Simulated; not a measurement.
# K: a listed cell, distorted in several ways

How do energy, forces, pressure and gap of K change under moves of single atoms, further strains and shifts, swapped elements, other functionals? Each case is one self-consistent run.

Method: DFT PBEsol, scalar-relativistic, plane waves, PAW.

### 1 The starting structure

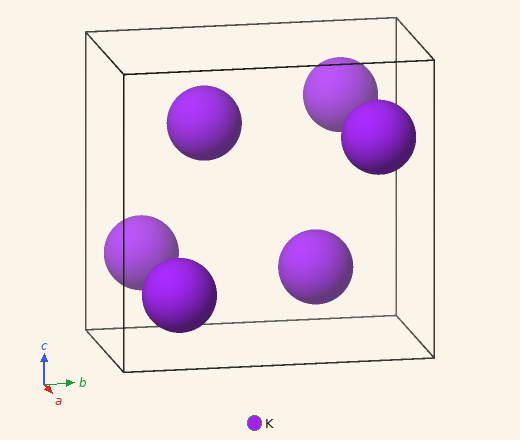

Start, viewed slightly off an axis; potassium purple. The cell drawn here is the conventional one.

Structure file:

```xyz
2
Lattice="2.4380 -4.0476 0.0000 2.4380 4.0476 0.0000 0.0000 0.0000 7.8118" Properties=species:S:1:pos:R:3 pbc="T T T"
K     2.4380   -2.5954    1.9529
K     2.4380    2.5954    5.8588
```

The structure comes from the Materials Project (structure only).

### 2 One element swapped, cell strained: K → Rb, first probe

Against the listed cell: Rb takes all sites of K, and lengths are scaled by 1.050 as a first guess of the size; strain xx, yy, zz, yz, xz, xy = +1.4, +1.4, +1.4, +0.0, +0.0, +0.0 %.

File input.yaml:

```yaml
crystal:
  lattice:
    - [2.5967426825, -4.3112244197, 0.0]
    - [2.5967426825, 4.3112244197, 0.0]
    - [0.0, 0.0, 8.3205670997]
  atoms:
    - { symbol: Rb, position: [0.82061302, 0.17938698, 0.25] }
    - { symbol: Rb, position: [0.17938698, 0.82061302, 0.75] }
basis:
  ecutwfc: 420
kpoints:
  mp_grid: { grid: [4, 4, 2] }
hamiltonian:
  xc: pbesol
scf:
  occupations: { method: gaussian, width: 0.1 }
output:
  forces: true
  stress: true
  eigenvalues: true
```

Started as:

```bash
dft run input.yaml --threads 1 --pin off --max-ram 1331MiB --backend cpu --events-out ev --progress --plain --runs-dir out
```

The program printed (excerpt; [...] marks lines left out):

```text
Warning: RAYON_NUM_THREADS=1 ignored (pool sized by the plan → 1); use --threads N
[...]
Pseudopotentials: kind: paw
Pseudopotential: Rb, paw, valence charge 9, recommended cutoff 420 eV (normal), Rb.paw
Functional definition: PBEsol
[...]
Crystal: 2 atoms, lattice volume = 186.300 Å³
Basis set: ecut = 420 eV, 3653 PW (Γ), exchange–correlation on 72×72×120 points (8 copies of the dense FFT grid, shifted against one another)
Bands: 13, of which v1, the nominal top of the filled ones, is band 9 counted from 1 (8 counted from 0)
Symmetry: 8 space group operations
Space group: Cmcm (ITA 63), of the structure as read, at distance tolerance 5.7e-5 Å
k-points: 14 of 32
[...]
SCF iter   1: F=—  HF=-6433.966337 eV  |F-HF|=—  |Δ(HF+E_count)|=         —  Δρ=6.68e-4  dr2=5.29e-4  ethr=1.77e-3  ⟨swp⟩=7.3  Hψ=1217  notcnv=0
[...]
SCF iter   6: F=-6433.967021 eV  HF=-6433.967021 eV  |F-HF|=1.21e-8  |Δ(HF+E_count)|=   2.40e-7  Δρ=3.13e-6  dr2=2.45e-8  ethr=5.56e-10  ⟨swp⟩=6.4  Hψ=1020  notcnv=0
[...]
SCF converged after 6 iterations
Free energy (F): -6433.967021 eV
[...]
E sigma→0 (E₀):  -6433.959709 eV
Entropy (-TS):   -0.014624 eV (-7.312 meV/atom)
Fermi energy:    1.920519 eV
[...]
--- Forces (eV/Å), atoms counted from 1 ---
  atom   1  Rb     0.00000000    -0.00467845     0.00000000
  atom   2  Rb     0.00000000     0.00467845     0.00000000
[...]
--- Stress (GPa, compression-positive) ---
       -0.037285       0.000000       0.000000
        0.000000      -0.099731       0.000000
        0.000000       0.000000      -0.401934
  P = ⅓ Tr σ = -0.1796 GPa (-1.796 kbar)
--- Band table (eV; the first three rows and the last of 14) ---
  k-point 0: bands = ["-27.0744", "-27.0711", "-11.2085", "-11.1379", "-11.1313", "-11.1229", "-11.1225", "-11.1213", "-0.1615", "1.9095", "2.4214", "5.0517", "5.2889"]
[...]
```

It took 1 s on 1 thread of an x86-64 CPU, shared host; peak memory 0.41 GiB.

### 3 One element swapped, cell strained: K → Rb

input.yaml: that of step 2 with these lines changed.

```diff
@@ -11,3 +11,3 @@
 kpoints:
-  mp_grid: { grid: [4, 4, 2] }
+  mp_grid: { grid: [10, 10, 6] }
 hamiltonian:
```

Started as:

```bash
dft run input.yaml --threads 1 --pin off --max-ram 1331MiB --backend cpu --events-out ev --progress --plain --runs-dir out
```

The program printed (excerpt; [...] marks lines left out):

```text
Warning: RAYON_NUM_THREADS=1 ignored (pool sized by the plan → 1); use --threads N
[...]
Pseudopotentials: kind: paw
Pseudopotential: Rb, paw, valence charge 9, recommended cutoff 420 eV (normal), Rb.paw
Functional definition: PBEsol
[...]
Crystal: 2 atoms, lattice volume = 186.300 Å³
Basis set: ecut = 420 eV, 3653 PW (Γ), exchange–correlation on 72×72×120 points (8 copies of the dense FFT grid, shifted against one another)
Bands: 13, of which v1, the nominal top of the filled ones, is band 9 counted from 1 (8 counted from 0)
Symmetry: 8 space group operations
Space group: Cmcm (ITA 63), of the structure as read, at distance tolerance 5.7e-5 Å
k-points: 124 of 600
[...]
SCF iter   1: F=—  HF=-6433.982326 eV  |F-HF|=—  |Δ(HF+E_count)|=         —  Δρ=6.35e-4  dr2=4.75e-4  ethr=1.77e-3  ⟨swp⟩=7.4  Hψ=10666  notcnv=0
[...]
SCF iter   6: F=-6433.983369 eV  HF=-6433.983369 eV  |F-HF|=1.07e-8  |Δ(HF+E_count)|=   1.85e-7  Δρ=1.99e-6  dr2=1.40e-8  ethr=5.56e-10  ⟨swp⟩=7.0  Hψ=9485  notcnv=0
[...]
SCF converged after 6 iterations
Free energy (F): -6433.983369 eV
[...]
E sigma→0 (E₀):  -6433.978933 eV
Entropy (-TS):   -0.008873 eV (-4.436 meV/atom)
Fermi energy:    1.765879 eV
[...]
--- Forces (eV/Å), atoms counted from 1 ---
  atom   1  Rb     0.00000000    -0.00221181     0.00000000
  atom   2  Rb     0.00000000     0.00221181     0.00000000
[...]
--- Stress (GPa, compression-positive) ---
       -0.186625       0.000000       0.000000
        0.000000      -0.153495       0.000000
        0.000000       0.000000      -0.217424
  P = ⅓ Tr σ = -0.1858 GPa (-1.858 kbar)
--- Band table (eV; the first three rows and the last of 124) ---
  k-point 0: bands = ["-27.0824", "-27.0791", "-11.2169", "-11.1458", "-11.1381", "-11.1304", "-11.1299", "-11.1297", "-0.1633", "1.9084", "2.4188", "5.0483", "5.2869"]
[...]
```

Run time: 5.7 s. Hardware: 1 thread of an x86-64 CPU, shared host; peak memory 0.6 GiB.

### 4 A change within the space group

Against the listed cell: strain xx, yy, zz, yz, xz, xy = +1.7, +3.5, +5.6, +0.0, +0.0, +0.0 %; atoms moved by 0.10 Å root mean square, at most 0.10 Å.

File input.yaml:

```yaml
crystal:
  lattice:
    - [2.4792370526, -4.1892363396, 0.0]
    - [2.4792370526, 4.1892363396, 0.0]
    - [0.0, 0.0, 8.2489462266]
  atoms:
    - { symbol: K, position: [0.8082600526, 0.1917399474, 0.25] }
    - { symbol: K, position: [0.1917399474, 0.8082600526, 0.75] }
basis:
  ecutwfc: 420
kpoints:
  mp_grid: { grid: [10, 10, 6] }
hamiltonian:
  xc: pbesol
scf:
  occupations: { method: gaussian, width: 0.1 }
output:
  forces: true
  stress: true
  eigenvalues: true
```

Started as:

```bash
dft run input.yaml --threads 1 --pin off --max-ram 1331MiB --backend cpu --events-out ev --progress --plain --runs-dir out
```

The program printed (excerpt; [...] marks lines left out):

```text
Warning: RAYON_NUM_THREADS=1 ignored (pool sized by the plan → 1); use --threads N
[...]
Pseudopotentials: kind: paw
Pseudopotential: K, paw, valence charge 9, recommended cutoff 420 eV (normal), K.paw
Functional definition: PBEsol
[...]
Crystal: 2 atoms, lattice volume = 171.349 Å³
Basis set: ecut = 420 eV, 3333 PW (Γ), exchange–correlation on 72×72×120 points (8 copies of the dense FFT grid, shifted against one another)
Bands: 13, of which v1, the nominal top of the filled ones, is band 9 counted from 1 (8 counted from 0)
Symmetry: 8 space group operations
Space group: Cmcm (ITA 63), of the structure as read, at distance tolerance 5.6e-5 Å
k-points: 124 of 600
[...]
SCF iter   1: F=—  HF=-3032.007429 eV  |F-HF|=—  |Δ(HF+E_count)|=         —  Δρ=1.07e-3  dr2=1.29e-3  ethr=1.77e-3  ⟨swp⟩=6.3  Hψ=10809  notcnv=0
[...]
SCF iter   6: F=-3032.006946 eV  HF=-3032.006946 eV  |F-HF|=4.20e-9  |Δ(HF+E_count)|=   6.12e-8  Δρ=3.63e-6  dr2=4.15e-8  ethr=5.56e-10  ⟨swp⟩=6.2  Hψ=8697  notcnv=0
[...]
SCF converged after 6 iterations
Free energy (F): -3032.006946 eV
[...]
E sigma→0 (E₀):  -3032.002779 eV
Entropy (-TS):   -0.008335 eV (-4.167 meV/atom)
Fermi energy:    1.139013 eV
[...]
--- Forces (eV/Å), atoms counted from 1 ---
  atom   1  K     -0.00000000    -0.01009014     0.00000000
  atom   2  K      0.00000000     0.01009014    -0.00000000
[...]
--- Stress (GPa, compression-positive) ---
       -0.406194      -0.000000      -0.000000
       -0.000000      -0.474255       0.000000
       -0.000000       0.000000      -0.567890
  P = ⅓ Tr σ = -0.4828 GPa (-4.828 kbar)
--- Band table (eV; the first three rows and the last of 124) ---
  k-point 0: bands = ["-30.9528", "-30.9512", "-14.5088", "-14.4799", "-14.4746", "-14.4730", "-14.4729", "-14.4728", "-0.7996", "1.3644", "1.5709", "4.9799", "4.9858"]
[...]
```

Wall time 5.5 s (1 thread of an x86-64 CPU, shared host); peak memory 0.59 GiB.

### 5 Functional and cell changed: PBE

The change: strain xx, yy, zz, yz, xz, xy = +4.0, +4.0, +4.0, +0.0, +0.0, +0.0 %.

File input.yaml:

```yaml
crystal:
  lattice:
    - [2.536065955, -4.2104862945, 0.0]
    - [2.536065955, 4.2104862945, 0.0]
    - [0.0, 0.0, 8.1261447619]
  atoms:
    - { symbol: K, position: [0.82061302, 0.17938698, 0.25] }
    - { symbol: K, position: [0.17938698, 0.82061302, 0.75] }
basis:
  ecutwfc: 420
kpoints:
  mp_grid: { grid: [10, 10, 6] }
hamiltonian:
  xc: pbe
scf:
  occupations: { method: gaussian, width: 0.1 }
output:
  forces: true
  stress: true
  eigenvalues: true
```

Started as:

```bash
dft run input.yaml --threads 1 --pin off --max-ram 1331MiB --backend cpu --events-out ev --progress --plain --runs-dir out
```

The program printed (excerpt; [...] marks lines left out):

```text
Warning: RAYON_NUM_THREADS=1 ignored (pool sized by the plan → 1); use --threads N
[...]
Pseudopotentials: kind: paw
Pseudopotential: K, paw, valence charge 9, recommended cutoff 420 eV (normal), K.paw
Functional definition: PBE
[...]
Crystal: 2 atoms, lattice volume = 173.543 Å³
Basis set: ecut = 420 eV, 3397 PW (Γ), exchange–correlation on 72×72×120 points (8 copies of the dense FFT grid, shifted against one another)
Bands: 13, of which v1, the nominal top of the filled ones, is band 9 counted from 1 (8 counted from 0)
Symmetry: 8 space group operations
Space group: Cmcm (ITA 63), of the structure as read, at distance tolerance 5.6e-5 Å
k-points: 124 of 600
[...]
SCF iter   1: F=—  HF=-3075.535173 eV  |F-HF|=—  |Δ(HF+E_count)|=         —  Δρ=3.68e-4  dr2=3.00e-4  ethr=1.77e-3  ⟨swp⟩=6.4  Hψ=10879  notcnv=0
[...]
SCF iter   6: F=-3075.535188 eV  HF=-3075.535188 eV  |F-HF|=9.10e-9  |Δ(HF+E_count)|=   1.98e-7  Δρ=4.20e-6  dr2=2.36e-8  ethr=5.56e-10  ⟨swp⟩=3.7  Hψ=8089  notcnv=0
[...]
SCF converged after 6 iterations
Free energy (F): -3075.535188 eV
[...]
E sigma→0 (E₀):  -3075.531174 eV
Entropy (-TS):   -0.008028 eV (-4.014 meV/atom)
Fermi energy:    1.135827 eV
[...]
--- Forces (eV/Å), atoms counted from 1 ---
  atom   1  K     -0.00000000    -0.00228465     0.00000000
  atom   2  K      0.00000000     0.00228465     0.00000000
[...]
--- Stress (GPa, compression-positive) ---
       -0.428149      -0.000000      -0.000000
       -0.000000      -0.386253       0.000000
       -0.000000       0.000000      -0.446497
  P = ⅓ Tr σ = -0.4203 GPa (-4.203 kbar)
--- Band table (eV; the first three rows and the last of 124) ---
  k-point 0: bands = ["-31.0936", "-31.0920", "-14.5878", "-14.5591", "-14.5562", "-14.5525", "-14.5525", "-14.5522", "-0.7886", "1.4443", "1.6397", "4.8788", "5.1134"]
[...]
```

Wall time 5.8 s (1 thread of an x86-64 CPU, shared host); peak memory 0.59 GiB.

### 6 A distortion of lower symmetry

What differs from the listed cell: strain xx, yy, zz, yz, xz, xy = +1.9, +8.4, +2.9, +0.0, +0.0, -1.6 %; atoms moved by 0.15 Å root mean square, at most 0.15 Å.

File input.yaml:

```yaml
crystal:
  lattice:
    - [2.5506161566, -4.4276405998, 0.0]
    - [2.4180973905, 4.3478217124, 0.0]
    - [0.0, 0.0, 8.0384963883]
  atoms:
    - { symbol: K, position: [0.8491000073, 0.1733763606, 0.25] }
    - { symbol: K, position: [0.1508999927, 0.8266236394, 0.75] }
basis:
  ecutwfc: 420
kpoints:
  mp_grid: { grid: [10, 10, 6] }
hamiltonian:
  xc: pbesol
scf:
  occupations: { method: gaussian, width: 0.1 }
output:
  forces: true
  stress: true
  eigenvalues: true
```

Started as:

```bash
dft run input.yaml --threads 1 --pin off --max-ram 1331MiB --backend cpu --events-out ev --progress --plain --runs-dir out
```

The program printed (excerpt; [...] marks lines left out):

```text
Warning: RAYON_NUM_THREADS=1 ignored (pool sized by the plan → 1); use --threads N
[...]
Pseudopotentials: kind: paw
Pseudopotential: K, paw, valence charge 9, recommended cutoff 420 eV (normal), K.paw
Functional definition: PBEsol
[...]
Crystal: 2 atoms, lattice volume = 175.208 Å³
Basis set: ecut = 420 eV, 3441 PW (Γ), exchange–correlation on 72×72×108 points (8 copies of the dense FFT grid, shifted against one another)
Bands: 13, of which v1, the nominal top of the filled ones, is band 9 counted from 1 (8 counted from 0)
Symmetry: 4 space group operations
Space group: P21/m (ITA 11), of the structure as read, at distance tolerance 5.6e-5 Å
k-points: 208 of 600
[...]
SCF iter   1: F=—  HF=-3031.997474 eV  |F-HF|=—  |Δ(HF+E_count)|=         —  Δρ=1.05e-3  dr2=1.23e-3  ethr=1.77e-3  ⟨swp⟩=6.3  Hψ=18236  notcnv=0
[...]
SCF iter   6: F=-3031.997088 eV  HF=-3031.997088 eV  |F-HF|=1.90e-9  |Δ(HF+E_count)|=   3.27e-8  Δρ=2.63e-6  dr2=2.05e-8  ethr=5.56e-10  ⟨swp⟩=6.3  Hψ=14888  notcnv=0
[...]
SCF converged after 6 iterations
Free energy (F): -3031.997088 eV
[...]
E sigma→0 (E₀):  -3031.993244 eV
Entropy (-TS):   -0.007688 eV (-3.844 meV/atom)
Fermi energy:    1.066172 eV
[...]
--- Forces (eV/Å), atoms counted from 1 ---
  atom   1  K     -0.01154303     0.00082245     0.00000000
  atom   2  K      0.01154303    -0.00082245    -0.00000000
[...]
--- Stress (GPa, compression-positive) ---
       -0.516430       0.062223       0.000000
        0.062223      -0.542798      -0.000000
        0.000000      -0.000000      -0.496694
  P = ⅓ Tr σ = -0.5186 GPa (-5.186 kbar)
--- Band table (eV; the first three rows and the last of 208) ---
  k-point 0: bands = ["-31.0434", "-31.0417", "-14.6013", "-14.5711", "-14.5691", "-14.5646", "-14.5643", "-14.5639", "-0.8453", "1.4406", "1.6199", "4.8294", "5.0678"]
[...]
```

Run time: 11 s. Hardware: 1 thread of an x86-64 CPU, shared host; peak memory 0.72 GiB.

(Part 1 of 2 ends here.)
